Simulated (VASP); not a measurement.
**Which native defect does NbAs form most easily?**

Wanted: a map of the native defects of NbAs, all in one supercell and at one level. The start is a cell from a database of measured crystal structures.

Program: VASP 6.6.1. Level of theory: PBE; plane waves and PAW (Nb_pv, As), in the first sound run; inputs show where later runs differ. Results are calculated unless marked as measured.

### 1. The host crystal

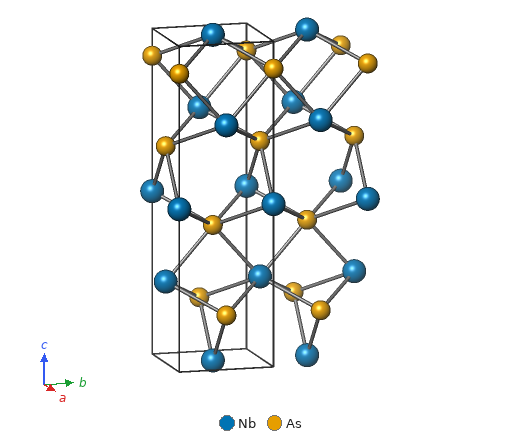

Start, viewed slightly off an axis; niobium blue, arsenic orange. 1×2×1 cells are drawn. This picture shows the conventional cell, with its axes. Some periodic images of atoms are drawn too.

Structure file:

```cif
data_structure
_symmetry_space_group_name_H-M 'I4_1md'
_symmetry_Int_Tables_number 109
_cell_length_a 3.4517
_cell_length_b 3.4517
_cell_length_c 11.6800
_cell_angle_alpha 90.000
_cell_angle_beta 90.000
_cell_angle_gamma 90.000
_cell_volume 139.16
loop_
_atom_site_label
_atom_site_type_symbol
_atom_site_symmetry_multiplicity
_atom_site_Wyckoff_symbol
_atom_site_fract_x
_atom_site_fract_y
_atom_site_fract_z
_atom_site_occupancy
Nb1 Nb 4 a 0.00000 0.50000 0.75000 1
As1 As 4 a 0.00000 0.50000 0.16600 1
```

### 2. Relaxing the host crystal

The later steps need the crystal at this functional's own lattice; a raised cutoff keeps the stress reliable while the cell changes.

INCAR

```
SYSTEM = NbAs
PREC = Accurate
ENCUT = 350
EDIFF = 1E-06
NELM = 120
ISMEAR = 0
SIGMA = 0.05
LREAL = .FALSE.
ALGO = Normal
GGA = PE
NBANDS = 22
LASPH = .TRUE.
LORBIT = 11
LWAVE = .FALSE.
LCHARG = .FALSE.
KPAR = 8
IBRION = 2
NSW = 40
ISIF = 3
EDIFFG = -0.02
POTIM = 0.4
```

POSCAR

```
NbAs
1.0
   -1.7258500000      1.7258500000      5.8400000000
    1.7258500000     -1.7258500000      5.8400000000
    1.7258500000      1.7258500000     -5.8400000000
Nb As
2 2
Direct
    0.5000000000      0.0000000000      0.5000000000
    0.7500000000      0.7500000000      0.0000000000
    0.9160000000      0.4160000000      0.5000000000
    0.1660000000      0.1660000000      0.0000000000
```

KPOINTS

```
Automatic mesh
0
Gamma
8 8 8
0 0 0
```

Potentials, in the order of the species: Nb_pv and As (PBE family, release 64).

Run with:

```bash
> mpirun -np 8 vasp_std
```

The program printed:

```text
[banner, memory and clock lines left out]
running    8 mpi-ranks, on    1 nodes
 distrk:  each k-point on    1 cores,    8 groups
 distr:  one band on    1 cores,    1 groups

 POSCAR found type information on POSCAR NbAs
 POSCAR found :  2 types and       4 ions
|                                                                             |
|           W    W    AA    RRRRR   N    N  II  N    N   GGGG   !!!           |
|           W    W   A  A   R    R  NN   N  II  NN   N  G    G  !!!           |
|           W    W  A    A  R    R  N N  N  II  N N  N  G       !!!           |
|           W WW W  AAAAAA  RRRRR   N  N N  II  N  N N  G  GGG   !            |
|           WW  WW  A    A  R   R   N   NN  II  N   NN  G    G                |
|           W    W  A    A  R    R  N    N  II  N    N   GGGG   !!!           |
|                                                                             |
|     For optimal performance we recommend to set                             |
|       NCORE = 2 up to number-of-cores-per-socket                            |
|     NCORE specifies how many cores store one orbital (NPAR=cpu/NCORE).      |
|     This setting can greatly improve the performance of VASP for DFT.       |
|     The default, NCORE=1 might be grossly inefficient on modern             |
|     multi-core architectures or massively parallel machines. Do your        |
|     Unfortunately you need to use the default for GW and RPA                |
|     calculations (for HF NCORE is supported but not extensively tested      |
|     yet).                                                                   |
|                                                                             |

 LDA part: xc-table for (Slater+PW92), standard interpolation
 POSCAR, INCAR and KPOINTS ok, starting setup
 FFT: planning ... GRIDC
 FFT: planning ... GRID_SOFT
 FFT: planning ... GRID
 WAVECAR not read
 entering main loop
       N       E                     dE             d eps       ncg     rms          rms(c)
DAV:   1     0.252510464188E+03    0.25251E+03   -0.12488E+04  2628   0.110E+03
DAV:   2    -0.156138699845E+02   -0.26812E+03   -0.25570E+03  3054   0.489E+02
DAV:   3    -0.336352516580E+02   -0.18021E+02   -0.16888E+02  4176   0.102E+02
DAV:   4    -0.341367269202E+02   -0.50148E+00   -0.49593E+00  3736   0.168E+01
DAV:   5    -0.341506070651E+02   -0.13880E-01   -0.13862E-01  3820   0.299E+00    0.280E+01
DAV:   6    -0.322587074936E+02    0.18919E+01   -0.74539E+00  4120   0.243E+01    0.952E+00
DAV:   7    -0.321997532857E+02    0.58954E-01   -0.26555E-01  3416   0.379E+00    0.454E+00
DAV:   8    -0.321851203598E+02    0.14633E-01   -0.48971E-02  3608   0.131E+00    0.366E-01
DAV:   9    -0.321843603926E+02    0.75997E-03   -0.47281E-03  3792   0.461E-01    0.171E-01
DAV:  10    -0.321844058801E+02   -0.45487E-04   -0.47360E-04  3942   0.225E-01    0.296E-02
DAV:  11    -0.321843893871E+02    0.16493E-04   -0.31679E-05  3962   0.628E-02    0.209E-02
DAV:  12    -0.321843838973E+02    0.54898E-05   -0.14797E-06  2492   0.108E-02    0.233E-03
DAV:  13    -0.321843842604E+02   -0.36310E-06   -0.17695E-07  2216   0.627E-03
   1 F= -.32184384E+02 E0= -.32183521E+02  d E =-.321844E+02
 curvature:   0.00 expect dE= 0.000E+00 dE for cont linesearch  0.000E+00
 trial: gam= 0.00000 g(F)=  0.146E-01 g(S)=  0.115E+00 ort = 0.000E+00 (trialstep = 0.100E+01)
 search vector abs. value=  0.130E+00
 bond charge predicted
       N       E                     dE             d eps       ncg     rms          rms(c)
DAV:   1    -0.327148170327E+02   -0.53043E+00   -0.15140E+01  2596   0.384E+01    0.749E+00
DAV:   2    -0.322627327621E+02    0.45208E+00   -0.14171E+00  3428   0.126E+01    0.218E+00
DAV:   3    -0.321927915894E+02    0.69941E-01   -0.14603E-01  3758   0.339E+00    0.562E-01
DAV:   4    -0.321825665218E+02    0.10225E-01   -0.32623E-02  3302   0.120E+00    0.338E-01
DAV:   5    -0.321830967689E+02   -0.53025E-03   -0.49081E-03  4218   0.861E-01    0.338E-01
DAV:   6    -0.321827688543E+02    0.32791E-03   -0.21097E-03  4232   0.317E-01    0.122E-01
DAV:   7    -0.321827559440E+02    0.12910E-04   -0.23921E-04  3762   0.136E-01    0.691E-02
DAV:   8    -0.321827588884E+02   -0.29444E-05   -0.16739E-05  4464   0.321E-02    0.284E-02
DAV:   9    -0.321827574755E+02    0.14129E-05   -0.71642E-06  3608   0.259E-02    0.143E-02
DAV:  10    -0.321827581293E+02   -0.65378E-06   -0.41286E-07  1850   0.850E-03
   2 F= -.32182758E+02 E0= -.32181901E+02  d E =0.162613E-02
[...]
3 F= -.32215364E+02 E0= -.32214480E+02  d E =-.309798E-01
[...]
4 F= -.32217295E+02 E0= -.32216441E+02  d E =-.193129E-02
[...]
5 F= -.32217313E+02 E0= -.32216462E+02  d E =-.194851E-02
[...]
6 F= -.32217312E+02 E0= -.32216463E+02  d E =-.194796E-02
 curvature:  -0.55 expect dE=-0.818E-04 dE for cont linesearch -0.575E-06
 ZBRENT: bracketing found
 ZBRENT: accuracy reached
 trial: gam= 0.05599 g(F)=  0.690E-05 g(S)=  0.142E-03 ort =-0.652E-04 (trialstep = 0.920E+00)
 search vector abs. value=  0.154E-03
 bond charge predicted
       N       E                     dE             d eps       ncg     rms          rms(c)
DAV:   1    -0.322175329763E+02   -0.22100E-03   -0.84691E-03  3276   0.821E-01    0.606E-02
DAV:   2    -0.322174569700E+02    0.76006E-04   -0.55688E-04  3092   0.176E-01    0.307E-02
DAV:   3    -0.322174263066E+02    0.30663E-04   -0.62720E-05  3788   0.644E-02    0.844E-03
DAV:   4    -0.322174258050E+02    0.50161E-06   -0.70614E-06  3406   0.209E-02
   7 F= -.32217426E+02 E0= -.32216569E+02  d E =-.113827E-03
 trial-energy change:   -0.000114  1 .order   -0.000113   -0.000134   -0.000092
 step:   2.9711(harm=  2.9711)  dis= 0.00175  next Energy=   -32.217528 (dE=-0.216E-03)
 reached required accuracy - stopping structural energy minimisation
```

The job ended after 43 s (8 MPI ranks of Intel Xeon 6975P-C (Granite Rapids), shared host; peak memory 2.5 GiB; 5.6 min of CPU time).

The logs omit lines about the potential files and the build; timing stands in the text.

OUTCAR, selected parts (step 2):

```text
ion  position               nearest neighbor table
   1  0.500  0.000  0.500-   4 2.60   4 2.60   3 2.63   3 2.63   3 2.63   3 2.63   2 3.39   2 3.39
                             2 3.39   2 3.39
   2  0.750  0.750  0.000-   3 2.60   3 2.60   4 2.63   4 2.63   4 2.63   4 2.63   1 3.39   1 3.39
                             1 3.39   1 3.39
   3  0.916  0.416  0.500-   2 2.60   2 2.60   1 2.63   1 2.63   1 2.63   1 2.63
   4  0.166  0.166  0.000-   1 2.60   1 2.60   2 2.63   2 2.63   2 2.63   2 2.63

  LATTYP: Found a body centered tetragonal cell.
 ALAT       =     3.4517000000
 C/A-ratio  =     3.3838398470

 Subroutine GETGRP returns: Found  8 space group operations
 (whereof  4 operations were pure point group operations)

The static configuration has the point symmetry C_2v.
 The point group associated with its full space group is C_4v.

 Found     59 irreducible k-points:

   k-points           NKPTS =     59   k-points in BZ     NKDIM =     59   number of bands    NBANDS=     22

   dimension x,y,z NGX =    40 NGY =   40 NGZ =   40
   dimension x,y,z NGXF=    80 NGYF=   80 NGZF=   80

   ENCUT  =  350.0 eV  25.72 Ry    5.07 a.u.   9.66  9.66  9.66*2*pi/ulx,y,z

   NELECT =      32.0000    total number of electrons

 k-points in reciprocal lattice and weights: Automatic mesh
   0.00000000  0.00000000  0.00000000       0.002
   0.12500000 -0.00000000  0.00000000       0.016
   0.25000000 -0.00000000  0.00000000       0.016
   0.37500000 -0.00000000  0.00000000       0.016
   0.50000000 -0.00000000  0.00000000       0.008
   0.12500000  0.12500000  0.00000000       0.016
   0.25000000  0.12500000  0.00000000       0.031
   0.37500000  0.12500000  0.00000000       0.031
   0.50000000  0.12500000  0.00000000       0.031
[...]
-0.37500000 -0.37500000  0.37500000       0.004
   0.50000000  0.50000000  0.50000000       0.002

 average (electrostatic) potential at core
       1 -34.8786       2 -34.8786       3 -48.4340       4 -48.4340

 E-fermi :   6.1590

 k-point     1 :       0.0000    0.0000    0.0000
  band No.  band energies     occupation
    ...
     12       4.0118      2.00000
     13       4.1682      2.00000
     14       4.5138      2.00000
     15       4.8188      2.00000
     16       4.8188      2.00000
     17       6.8241      0.00000
     18       7.3652      0.00000
     19       8.5259      0.00000
     20       9.0655      0.00000
     21       9.0655      0.00000
    ...

 k-point     2 :       0.1250   -0.0000    0.0000
  band No.  band energies     occupation
    ...
     12       3.8568      2.00000
     13       4.2546      2.00000
     14       4.4719      2.00000
     15       4.7325      2.00000
     16       5.0643      2.00000
     17       6.6337      0.00000
     18       7.1471      0.00000
     19       8.1640      0.00000
     20       8.8565      0.00000
     21       9.2136      0.00000
    ...

 k-point     3 :       0.2500   -0.0000    0.0000
  band No.  band energies     occupation
    ...
     12       3.5232      2.00000
     13       4.3989      2.00000
     14       4.5035      2.00000
     15       4.6280      2.00000
     16       5.6007      2.00000
     17       6.3853      0.00000
     18       7.0939      0.00000
     19       7.5493      0.00000
     20       8.4199      0.00000
     21       8.9007      0.00000
    ...

  Total        0.0336725      0.0336725     -0.0708775      0.0000000      0.0000000      0.0000000
  in kB        0.7554218      0.7554218     -1.5900931      0.0000000      0.0000000      0.0000000
  external PRESSURE =      -0.0264165 kB  Pullay stress =       0.0000000 kB

  energy-cutoff  :      350.00
  volume of cell :       71.42
      direct lattice vectors                 reciprocal lattice vectors
    -1.739733937  1.739733937  5.898898619     0.000000000  0.287400268  0.084761586
     1.739733937 -1.739733937  5.898898619     0.287400268  0.000000000  0.084761586
     1.739733937  1.739733937 -5.898898619     0.287400268  0.287400268  0.000000000

 POSITION                                       TOTAL-FORCE (eV/Angst)
 -----------------------------------------------------------------------------------
      1.73973      0.00000      5.88645         0.000000      0.000000     -0.003824
      0.00000      0.00000      8.83590         0.000000      0.000000     -0.003824
     -0.00000      1.73973      4.92033        -0.000000      0.000000      0.003824
      0.00000      0.00000      1.97088         0.000000     -0.000000      0.003824
 -----------------------------------------------------------------------------------
    total drift:                               -0.000000     -0.000000      0.000111

  FREE ENERGIE OF THE ION-ELECTRON SYSTEM (eV)
  ---------------------------------------------------
  free  energy   TOTEN  =       -32.2174258050 eV

  energy  without entropy=      -32.2157119966  energy(sigma->0) =      -32.21656890

 reached required accuracy - stopping structural energy minimisation

 total charge
# of ion       s       p       d       tot
------------------------------------------
    1        0.300   6.314   3.045   9.658
    2        0.300   6.314   3.045   9.658
    3        1.199   1.624   0.071   2.894
    4        1.199   1.624   0.071   2.894
--------------------------------------------------
tot          2.998  15.875   6.231  25.105

[... 3 further parts left out ...]
```

CONTCAR:

```
NbAs
   1.00000000000000
    -1.7397339372056537    1.7397339372056537    5.8988986187341412
     1.7397339372056537   -1.7397339372056537    5.8988986187341412
     1.7397339372056537    1.7397339372056537   -5.8988986187341412
  Nb              As
     2     2
Direct
     0.4989450652798348    0.9989450652798347    0.5000000000000000
     0.7489450652798347    0.7489450652798347    0.0000000000000000
     0.9170549347201621    0.4170549347201620    0.5000000000000000
     0.1670549347201621    0.1670549347201621    0.0000000000000000
```

The run keeps the 8 symmetry operations of its start, so it cannot find a distortion of lower symmetry.

Relaxation path:

```csv
step,energy less that of the first step (eV),largest force (eV/Å),pressure (GPa),volume (Å³)
1,0.0000,0.3074,4.59,69.58
2,0.0016,0.0012,-4.76,73.67
3,-0.0310,0.1422,-0.29,71.55
4,-0.0329,0.0216,-0.02,71.43
5,-0.0329,0.0096,-0.01,71.42
6,-0.0329,0.0067,0.00,71.42
7,-0.0330,0.0038,0.00,71.42
```

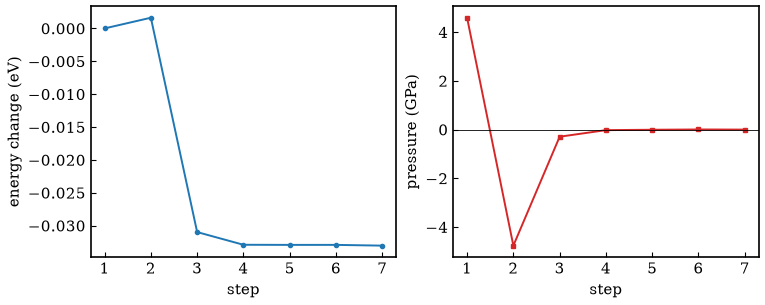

Energy and pressure along the relaxation.

```
conventional cell, symmetrised  before   after  change
                         a (Å)   3.452   3.479  +0.8 %
                         b (Å)   3.452   3.479  +0.8 %
                         c (Å)  11.680  11.798  +1.0 %
              volume (Å³/atom)   17.39   17.85  +2.6 %
```

The atoms that moved most (Å, as changes of fractional coordinates times the final cell):

| atom | dx | dy | dz | length |
| --- | --- | --- | --- | --- |
| As3 | 0.000 | 0.000 | 0.012 | 0.012 |
| Nb1 | 0.000 | 0.000 | -0.012 | 0.012 |
| Nb2 | 0.000 | 0.000 | -0.012 | 0.012 |
| As4 | 0.000 | 0.000 | 0.012 | 0.012 |

The relaxed structure:

```xyz
4
Lattice="-1.7397 1.7397 5.8989 1.7397 -1.7397 5.8989 1.7397 1.7397 -5.8989" Properties=species:S:1:pos:R:3 pbc="T T T"
Nb    0.0000    1.7397   -0.0124
Nb    0.0000    0.0000    8.8359
As    0.0000    1.7397    4.9203
As    0.0000    0.0000    1.9709
```

This step gave:

```
electronic cycles       : 50
electrons               : 32
free energy (TOTEN)     : -32.22 eV
energy at zero smearing : -32.22 eV
Fermi energy            : 6.159 eV
metallic                : yes
```

The run ended after 7 ionic steps, 0.033 eV below its first step, once forces and stress met EDIFFG = -0.02.

(Part 1 of 5 ends here.)

[Lines on the potential files, build, host, timing and source positions are cut from VASP's logs without a mark.]

[Logs are printed without paths, hosts, clocks, repeated set-up lines and the standing remarks that a program may print on its own settings, such as how far it seeks lower states.]

[Hosts, paths, dates, database ids (printed as entryN), source tags and the programs' standing remarks are cut or masked in the printed files.]

[Runs that stopped without an error message from VASP are left out.]

[In band tables of VASP the shares of atoms and orbitals are scaled to a sum of 1 inside the atoms' spheres.]
